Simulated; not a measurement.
# Neighbours in ZnPt₃, shell by shell

ZnPt₃ in the cubic space group Pm3̄m; a = 3.875 Å. The picture shows the structure after relaxing cell and atoms with PBEsol.

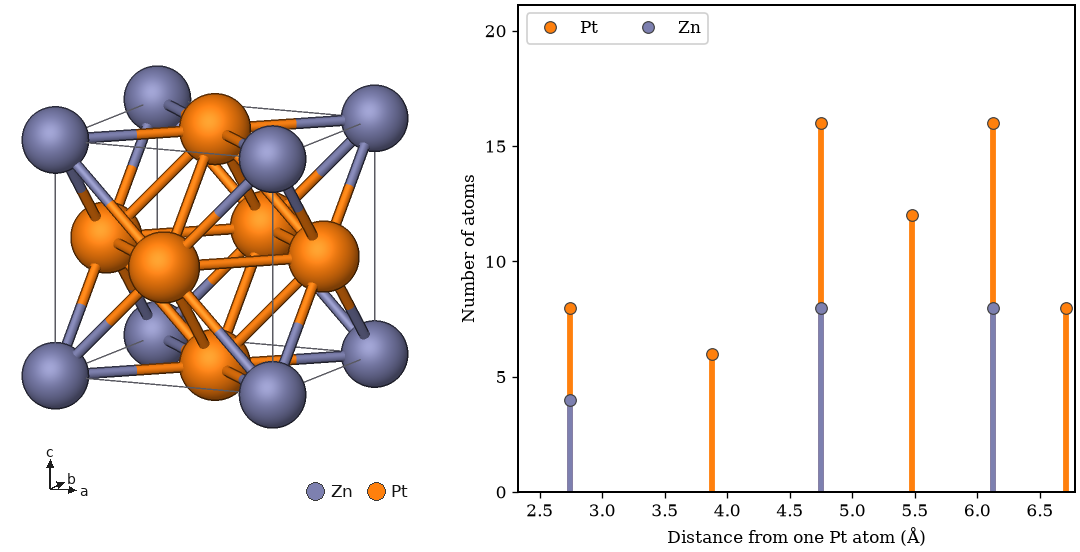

Counting outward from one Pt, the atoms come in shells: 8 Pt at 2.74 Å, 4 Zn at 2.74 Å, 6 Pt at 3.88 Å and 16 Pt at 4.75 Å. These are the distances at which a pair distribution function of the crystal peaks. The nearest atoms are Pt themselves.

```
distance (Å)  element  atoms
       2.740       Pt      8
       2.740       Zn      4
       3.875       Pt      6
       4.746       Pt     16
       4.746       Zn      8
       5.481       Pt     12
       6.128       Pt     16
       6.128       Zn      8
       6.712       Pt      8
```

The structure is taken as given: this run doesn't tell whether it is the form that the compound takes at room conditions.

The run (cell relaxation, PBEsol, ZnPt3, 4 atoms, k-mesh 10×10×10, cutoff 420 eV) took 26 s on 1 thread of Intel Xeon 6975P-C (Granite Rapids), shared host.
